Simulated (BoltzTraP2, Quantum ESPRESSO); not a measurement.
# Band extrema and thermoelectric coefficients of LaN, part 2 of 7

Aim: where do the bands of LaN have their extrema, how heavy are electrons and holes, and what Seebeck coefficient follows?

Quantum ESPRESSO 7.5; DFT LDA, scalar-relativistic, plane waves, GBRV ultrasoft pseudopotentials.

So far, gap on the ground-state mesh (eV): step 2 (a first look on a coarse mesh) 1.60.

### 3. Relaxation

Gaps and masses hang on the geometry, which is therefore relaxed at this level first.

Input file relax.in:

```
&control
   calculation = 'vc-relax'
   prefix = 'x'
   outdir = './tmp'
   pseudo_dir = './pseudo'
   tprnfor = .true.
   tstress = .true.
   forc_conv_thr = 2.0d-05
   etot_conv_thr = 1.0d-07
   nstep = 40
/
&system
   ibrav = 0
   nat = 4
   ntyp = 2
   ecutwfc = 45.0
   ecutrho = 270.0
   occupations = 'fixed'
   nbnd = 18
/
&electrons
   conv_thr = 1.0d-11
   mixing_beta = 0.7
   electron_maxstep = 100
/
&ions
/
&cell
   press_conv_thr = 0.1
/
ATOMIC_SPECIES
 La    138.9055  La.upf
 N      14.0070  N.upf
CELL_PARAMETERS angstrom
     4.458485000    0.000000000    0.000000000
     0.000000000    4.458485000    0.000000000
     0.000000000    0.000000000    3.756109000
ATOMIC_POSITIONS crystal
 La     0.500000000   0.000000000   0.261490000
 La     0.000000000   0.500000000   0.738510000
 N      0.500000000   0.500000000   0.000000000
 N      0.000000000   0.000000000   0.000000000
K_POINTS automatic
 6 6 6 0 0 0
```

Run with:

```bash
OMP_NUM_THREADS=1 mpirun -n 4 pw.x -nk 4 -in relax.in > relax.out
```

What it wrote:

```text
[banner, memory and clock lines left out]
Program PWSCF v.7.5

     Message from routine setup:
     using ibrav=0 with symmetry is DISCOURAGED, use correct ibrav instead

     G-vector sticks info

     bravais-lattice index     =            0
     lattice parameter (alat)  =       8.4253  a.u.
     unit-cell volume          =     503.8594 (a.u.)^3
     number of atoms/cell      =            4
     number of atomic types    =            2
     number of electrons       =        32.00
     number of Kohn-Sham states=           18
     kinetic-energy cutoff     =      45.0000  Ry
     charge density cutoff     =     270.0000  Ry
     scf convergence threshold =      1.0E-11
     mixing beta               =       0.7000
     number of iterations used =            8  plain     mixing
     energy convergence thresh.=      1.0E-07
     force convergence thresh. =      2.0E-05
     press convergence thresh. =      1.0E-01
     Exchange-correlation= SLA  PZ   NOGX NOGC
                           (   1   1   0   0   0   0   0)
     nstep                     =           40

     celldm(1)=   8.425316  celldm(2)=   0.000000  celldm(3)=   0.000000
     celldm(4)=   0.000000  celldm(5)=   0.000000  celldm(6)=   0.000000

     crystal axes: (cart. coord. in units of alat)
               a(1) = (   1.000000   0.000000   0.000000 )
               a(2) = (   0.000000   1.000000   0.000000 )
               a(3) = (   0.000000   0.000000   0.842463 )

     reciprocal axes: (cart. coord. in units 2 pi/alat)
               b(1) = (  1.000000  0.000000  0.000000 )
               b(2) = (  0.000000  1.000000  0.000000 )
               b(3) = (  0.000000  0.000000  1.186996 )

     PseudoPot. # 1 for La read from file:
     ./pseudo/La.upf
     Pseudo is Ultrasoft + core correction, Zval = 11.0
     Using radial grid of  995 points,  8 beta functions with:
                l(1) =   0
                l(2) =   0
                l(3) =   1
                l(4) =   1
                l(5) =   2
                l(6) =   2
                l(7) =   3
                l(8) =   3
     Q(r) pseudized with  8 coefficients,  rinner =    1.700   1.700   1.700
                                                       1.700   1.700   1.700
                                                       1.700

     PseudoPot. # 2 for N  read from file:
     ./pseudo/N.upf
     Pseudo is Ultrasoft + core correction, Zval =  5.0
     Using radial grid of  729 points,  4 beta functions with:
                l(1) =   0
                l(2) =   0
                l(3) =   1
                l(4) =   1
     Q(r) pseudized with  8 coefficients,  rinner =    0.900   0.900   0.900

     atomic species   valence    mass     pseudopotential
     La               11.00   138.90550     La( 1.00)
     N                 5.00    14.00700     N ( 1.00)

     16 Sym. Ops., with inversion, found ( 8 have fractional translation)

   Cartesian axes

     site n.     atom                  positions (alat units)
         1        La     tau(   1) = (   0.5000000   0.0000000   0.2202957  )
         2        La     tau(   2) = (   0.0000000   0.5000000   0.6221674  )
         3        N      tau(   3) = (   0.5000000   0.5000000   0.0000000  )
         4        N      tau(   4) = (   0.0000000   0.0000000   0.0000000  )

     number of k points=    40
                       cart. coord. in units 2pi/alat
        k(    1) = (   0.0000000   0.0000000   0.0000000), wk =   0.0092593
        k(    2) = (   0.0000000   0.0000000   0.1978326), wk =   0.0185185
        k(    3) = (   0.0000000   0.0000000   0.3956652), wk =   0.0185185
        k(    4) = (   0.0000000   0.0000000  -0.5934978), wk =   0.0092593
        k(    5) = (   0.0000000   0.1666667   0.0000000), wk =   0.0370370
        k(    6) = (   0.0000000   0.1666667   0.1978326), wk =   0.0740741
        k(    7) = (   0.0000000   0.1666667   0.3956652), wk =   0.0740741
        k(    8) = (   0.0000000   0.1666667  -0.5934978), wk =   0.0370370
        k(    9) = (   0.0000000   0.3333333   0.0000000), wk =   0.0370370
        k(   10) = (   0.0000000   0.3333333   0.1978326), wk =   0.0740741
        k(   11) = (   0.0000000   0.3333333   0.3956652), wk =   0.0740741
        k(   12) = (   0.0000000   0.3333333  -0.5934978), wk =   0.0370370
        k(   13) = (   0.0000000  -0.5000000   0.0000000), wk =   0.0185185
        k(   14) = (   0.0000000  -0.5000000   0.1978326), wk =   0.0370370
        k(   15) = (   0.0000000  -0.5000000   0.3956652), wk =   0.0370370
        k(   16) = (   0.0000000  -0.5000000  -0.5934978), wk =   0.0185185
[...]
Dense  grid:    37713 G-vectors     FFT dimensions: (  48,  48,  40)

     Smooth grid:    20515 G-vectors     FFT dimensions: (  36,  36,  32)

     Check: negative core charge=   -0.000002

     Initial potential from superposition of free atoms

     starting charge      31.9427, renormalised to      32.0000

     negative rho (up, down):  1.639E-01 0.000E+00
     Starting wfcs are   48 randomized atomic wfcs

     per-process dynamical memory:    50.4 Mb

     Self-consistent Calculation

     iteration #  1     ecut=    45.00 Ry     beta= 0.70
     Davidson diagonalization with overlap
     ethr =  1.00E-02,  avg # of iterations =  2.0

     negative rho (up, down):  1.562E-01 0.000E+00

     total energy              =    -243.94299721 Ry
     estimated scf accuracy    <       1.99912359 Ry

     iteration #  2     ecut=    45.00 Ry     beta= 0.70
     Davidson diagonalization with overlap
     ethr =  6.25E-03,  avg # of iterations =  5.4

     negative rho (up, down):  7.428E-02 0.000E+00

     total energy              =    -243.53955640 Ry
     estimated scf accuracy    <       9.94591475 Ry

     iteration #  3     ecut=    45.00 Ry     beta= 0.70
     Davidson diagonalization with overlap
     ethr =  6.25E-03,  avg # of iterations =  4.4

     negative rho (up, down):  9.138E-02 0.000E+00

     total energy              =    -245.07906878 Ry
     estimated scf accuracy    <       0.08085433 Ry

     iteration #  4     ecut=    45.00 Ry     beta= 0.70
     Davidson diagonalization with overlap
     ethr =  2.53E-04,  avg # of iterations =  5.0

     negative rho (up, down):  9.956E-02 0.000E+00

     total energy              =    -245.09584731 Ry
     estimated scf accuracy    <       0.03212131 Ry

     iteration #  5     ecut=    45.00 Ry     beta= 0.70
     Davidson diagonalization with overlap
     ethr =  1.00E-04,  avg # of iterations =  4.5

     negative rho (up, down):  1.054E-01 0.000E+00

     total energy              =    -245.10534570 Ry
[...]
k(   38) = (  -0.5113780  -0.5113780   0.2093184), wk =   0.0185185
        k(   39) = (  -0.5113780  -0.5113780   0.4186368), wk =   0.0185185
        k(   40) = (  -0.5113780  -0.5113780  -0.6279553), wk =   0.0092593

     Dense  grid:    34155 G-vectors     FFT dimensions: (  48,  48,  36)

     Smooth grid:    18601 G-vectors     FFT dimensions: (  36,  36,  30)

     Check: negative core charge=   -0.000002

     Initial potential from superposition of free atoms

     starting charge      31.9427, renormalised to      32.0000

[...]
Starting wfcs are   48 randomized atomic wfcs

     per-process dynamical memory:    48.0 Mb

     Self-consistent Calculation

[...]
c_bands:  1 eigenvalues not converged
     c_bands:  1 eigenvalues not converged
[...]
total energy              =    -245.11500402 Ry
[...]
iteration # 12     ecut=    45.00 Ry     beta= 0.70
     Davidson diagonalization with overlap
     ethr =  1.76E-09,  avg # of iterations =  3.1

[...]
total energy              =    -245.11500407 Ry
     estimated scf accuracy    <       0.00000011 Ry

     iteration # 13     ecut=    45.00 Ry     beta= 0.70
     Davidson diagonalization with overlap
     ethr =  3.43E-10,  avg # of iterations =  4.1

[...]
total energy              =    -245.11500411 Ry
     estimated scf accuracy    <          6.7E-11 Ry

     iteration # 14     ecut=    45.00 Ry     beta= 0.70
     Davidson diagonalization with overlap
     ethr =  2.09E-13,  avg # of iterations = 11.5

     negative rho (up, down):  1.027E-01 0.000E+00

     total energy              =    -245.11500411 Ry
     estimated scf accuracy    <          1.2E-09 Ry

     iteration # 15     ecut=    45.00 Ry     beta= 0.70
     Davidson diagonalization with overlap
     ethr =  2.09E-13,  avg # of iterations =  5.0

     negative rho (up, down):  1.027E-01 0.000E+00

     total energy              =    -245.11500411 Ry
     estimated scf accuracy    <          6.3E-11 Ry

     iteration # 16     ecut=    45.00 Ry     beta= 0.70
     Davidson diagonalization with overlap
     ethr =  1.97E-13,  avg # of iterations =  4.3

     negative rho (up, down):  1.027E-01 0.000E+00

     total energy              =    -245.11500411 Ry
     estimated scf accuracy    <          1.4E-10 Ry

     iteration # 17     ecut=    45.00 Ry     beta= 0.70
     Davidson diagonalization with overlap
     ethr =  1.97E-13,  avg # of iterations =  2.8

     negative rho (up, down):  1.027E-01 0.000E+00

     total energy              =    -245.11500411 Ry
     estimated scf accuracy    <          3.6E-11 Ry

     iteration # 18     ecut=    45.00 Ry     beta= 0.70
     Davidson diagonalization with overlap
     ethr =  1.13E-13,  avg # of iterations =  4.0

     negative rho (up, down):  1.027E-01 0.000E+00

     total energy              =    -245.11500411 Ry
     estimated scf accuracy    <          7.1E-13 Ry

     iteration # 19     ecut=    45.00 Ry     beta= 0.70
     Davidson diagonalization with overlap
     ethr =  1.00E-13,  avg # of iterations =  1.0

     negative rho (up, down):  1.027E-01 0.000E+00

     End of self-consistent calculation

[...]
k = 0.0000 0.0000-0.6280 (  2318 PWs)   bands (ev):

[...]
k = 0.0000 0.1705-0.6280 (  2308 PWs)   bands (ev):

[...]
k = 0.0000 0.3409-0.6280 (  2316 PWs)   bands (ev):

[...]
k = 0.0000-0.5114 0.2093 (  2300 PWs)   bands (ev):

[...]
k = 0.0000-0.5114 0.4186 (  2328 PWs)   bands (ev):

[...]
k = 0.0000-0.5114-0.6280 (  2356 PWs)   bands (ev):

[...]
k = 0.1705 0.1705 0.2093 (  2322 PWs)   bands (ev):

[...]
k = 0.1705 0.1705 0.4186 (  2314 PWs)   bands (ev):

[...]
k = 0.1705 0.1705-0.6280 (  2316 PWs)   bands (ev):

[...]
k = 0.1705 0.3409 0.0000 (  2317 PWs)   bands (ev):

[...]
k = 0.1705 0.3409 0.2093 (  2316 PWs)   bands (ev):

[...]
k = 0.1705 0.3409 0.4186 (  2317 PWs)   bands (ev):

[...]
k = 0.1705 0.3409-0.6280 (  2320 PWs)   bands (ev):

[...]
k = 0.1705-0.5114 0.0000 (  2308 PWs)   bands (ev):

[...]
k = 0.1705-0.5114 0.2093 (  2306 PWs)   bands (ev):

[...]
k = 0.1705-0.5114 0.4186 (  2328 PWs)   bands (ev):

[...]
k = 0.1705-0.5114-0.6280 (  2344 PWs)   bands (ev):

[...]
k = 0.3409 0.3409 0.0000 (  2316 PWs)   bands (ev):

[...]
k = 0.3409 0.3409 0.2093 (  2321 PWs)   bands (ev):

[...]
k = 0.3409 0.3409 0.4186 (  2330 PWs)   bands (ev):

[...]
k = 0.3409 0.3409-0.6280 (  2320 PWs)   bands (ev):

[...]
k = 0.3409-0.5114 0.0000 (  2328 PWs)   bands (ev):

[...]
15.3078  15.3078

          k = 0.3409-0.5114 0.2093 (  2318 PWs)   bands (ev):

[...]
15.7215  15.7215

          k = 0.3409-0.5114 0.4186 (  2328 PWs)   bands (ev):

[...]
16.1929  16.1930

          k = 0.3409-0.5114-0.6280 (  2324 PWs)   bands (ev):

[...]
16.2690  16.2690

          k =-0.5114-0.5114 0.0000 (  2320 PWs)   bands (ev):

   -17.8399 -17.8399  -3.9929  -3.9929  -1.1514  -1.1514  -0.7792  -0.7792
     3.7523   3.7523   9.9866   9.9866  11.7660  11.7660  12.5435  12.5435
    15.1746  15.1746

          k =-0.5114-0.5114 0.2093 (  2304 PWs)   bands (ev):

   -17.8077 -17.8077  -3.8093  -3.8093  -1.5088  -1.5088  -0.9974  -0.9974
     3.7265   3.7265  10.4737  10.4737  11.8268  11.8268  12.3603  12.3603
    15.6794  15.6794

          k =-0.5114-0.5114 0.4186 (  2352 PWs)   bands (ev):

   -17.7422 -17.7422  -3.3020  -3.3020  -2.1476  -2.1476  -1.5865  -1.5865
     3.6943   3.6943  11.3177  11.3177  11.9539  11.9539  12.1512  12.1512
    16.4431  16.4433

          k =-0.5114-0.5114-0.6280 (  2328 PWs)   bands (ev):

   -17.7088 -17.7088  -2.7898  -2.7898  -2.4379  -2.4379  -2.1449  -2.1449
     3.6872   3.6872  11.6978  11.6978  12.0206  12.0206  12.0973  12.0973
    16.2831  16.2831

     highest occupied, lowest unoccupied level (ev):    13.3071   14.4836

!    total energy              =    -245.11500411 Ry
     estimated scf accuracy    <          5.5E-14 Ry

     The total energy is the sum of the following terms:
     one-electron contribution =       7.41848768 Ry
     hartree contribution      =      17.91512211 Ry
     xc contribution           =    -108.88922460 Ry
     ewald contribution        =    -161.55938931 Ry

     convergence has been achieved in  19 iterations

     negative rho (up, down):  1.027E-01 0.000E+00

     Forces acting on atoms (cartesian axes, Ry/au):

     atom    1 type  1   force =     0.00000000    0.00000000    0.00001155
     atom    2 type  1   force =     0.00000000    0.00000000   -0.00001155
     atom    3 type  2   force =     0.00000000    0.00000000    0.00000000
     atom    4 type  2   force =     0.00000000    0.00000000    0.00000000

     Total force =     0.000016     Total SCF correction =     0.000000

     Computing stress (Cartesian axis) and pressure

     negative rho (up, down):  1.027E-01 0.000E+00
          total   stress  (Ry/bohr**3)                   (kbar)     P=        0.45
   0.00000284   0.00000000   0.00000000            0.42        0.00        0.00
   0.00000000   0.00000284   0.00000000            0.00        0.42        0.00
   0.00000000   0.00000000   0.00000353            0.00        0.00        0.52

     XML data file, charge density, pseudopotentials, collected wavefunctions
```

Elapsed: 3.4 min, on 4 MPI ranks of Arm Neoverse V2, shared host; peak memory 0.18 GiB; 13 min of CPU time.

Step by step:

| step | energy less that of the first step (eV) | largest force (eV/Å) | volume (Å³) |
| --- | --- | --- | --- |
| 1 | 0.0000 | 0.2211 | 74.66 |
| 2 | -0.0661 | 0.2168 | 72.30 |
| 3 | -0.0836 | 0.4288 | 70.66 |
| 4 | -0.0938 | 0.4145 | 69.84 |
| 5 | -0.1063 | 0.3180 | 69.03 |
| 6 | -0.1194 | 0.1353 | 68.07 |
| 7 | -0.1254 | 0.0353 | 67.42 |
| 8 | -0.1269 | 0.0626 | 67.42 |
| 9 | -0.1277 | 0.0437 | 67.48 |
| 10 | -0.1279 | 0.0160 | 67.48 |
| 11 | -0.1279 | 0.0010 | 67.47 |
| 12 | -0.1279 | 0.0000 | 67.46 |
| 13 | -0.1256 | 0.0003 | 67.46 |

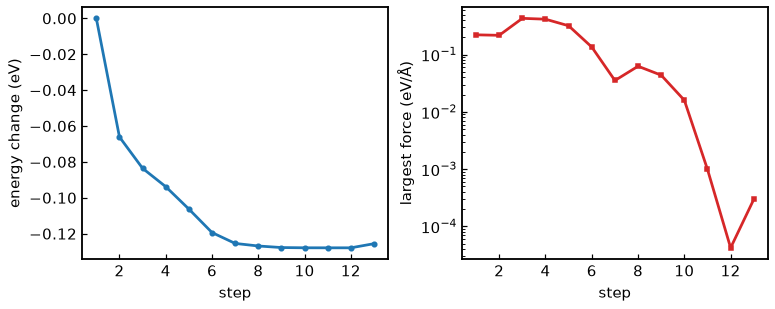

Energy and largest force along the relaxation.

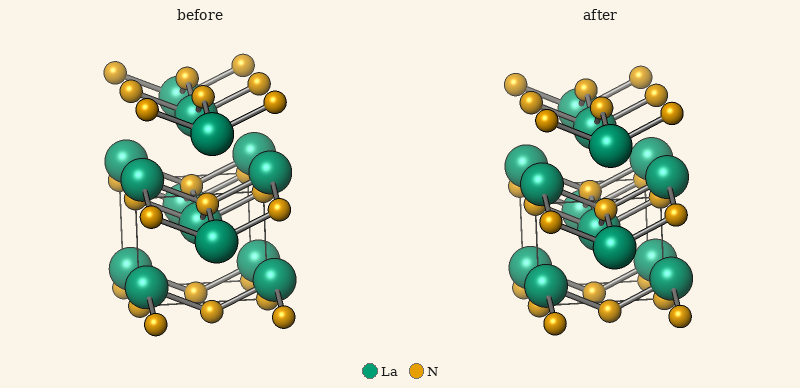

The structure before and after the relaxation, drawn at the same scale.

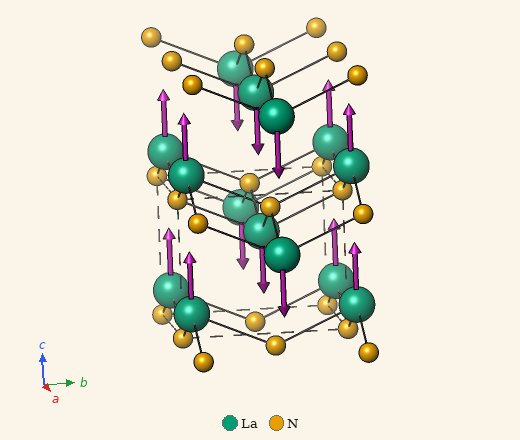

Displacements in the relaxation, exaggerated, measured against the changing cell; the longest in the cell stands for 0.08 Å. 2×1×2 cells are drawn. Some periodic images of atoms are drawn too.

| conventional cell, symmetrised | before | after | change |
| --- | --- | --- | --- |
| a (Å) | 4.458 | 4.359 | -2.2 % |
| b (Å) | 4.458 | 4.359 | -2.2 % |
| c (Å) | 3.756 | 3.550 | -5.5 % |
| volume (Å³/atom) | 18.67 | 16.87 | -9.6 % |

The atoms that moved most (Å, as changes of fractional coordinates times the final cell):

| atom | dx | dy | dz | length |
| --- | --- | --- | --- | --- |
| La1 | 0.000 | 0.000 | 0.082 | 0.082 |
| La2 | 0.000 | 0.000 | -0.082 | 0.082 |

This step gave:

```yaml
free_energy: -3334.9595 eV
energy_per_atom: -833.7399 eV
volume_per_atom: 16.87 Å³
pressure: 0.04533 GPa
gap_on_the_ground_state_mesh: 1.176 eV
```

The relaxation ends with a largest force of 3.0e-4 eV/Å.

(Part 2 of 7 ends here.)

[Launcher and loader lines and one remark on files are left out of these logs.]

[Logs are printed without paths, hosts, clocks, repeated set-up lines and the standing remarks that a program may print on its own settings, such as how far it seeks lower states.]

[Hosts, paths, dates, database ids (printed as entryN), source tags and the programs' standing remarks are cut or masked in the printed files.]
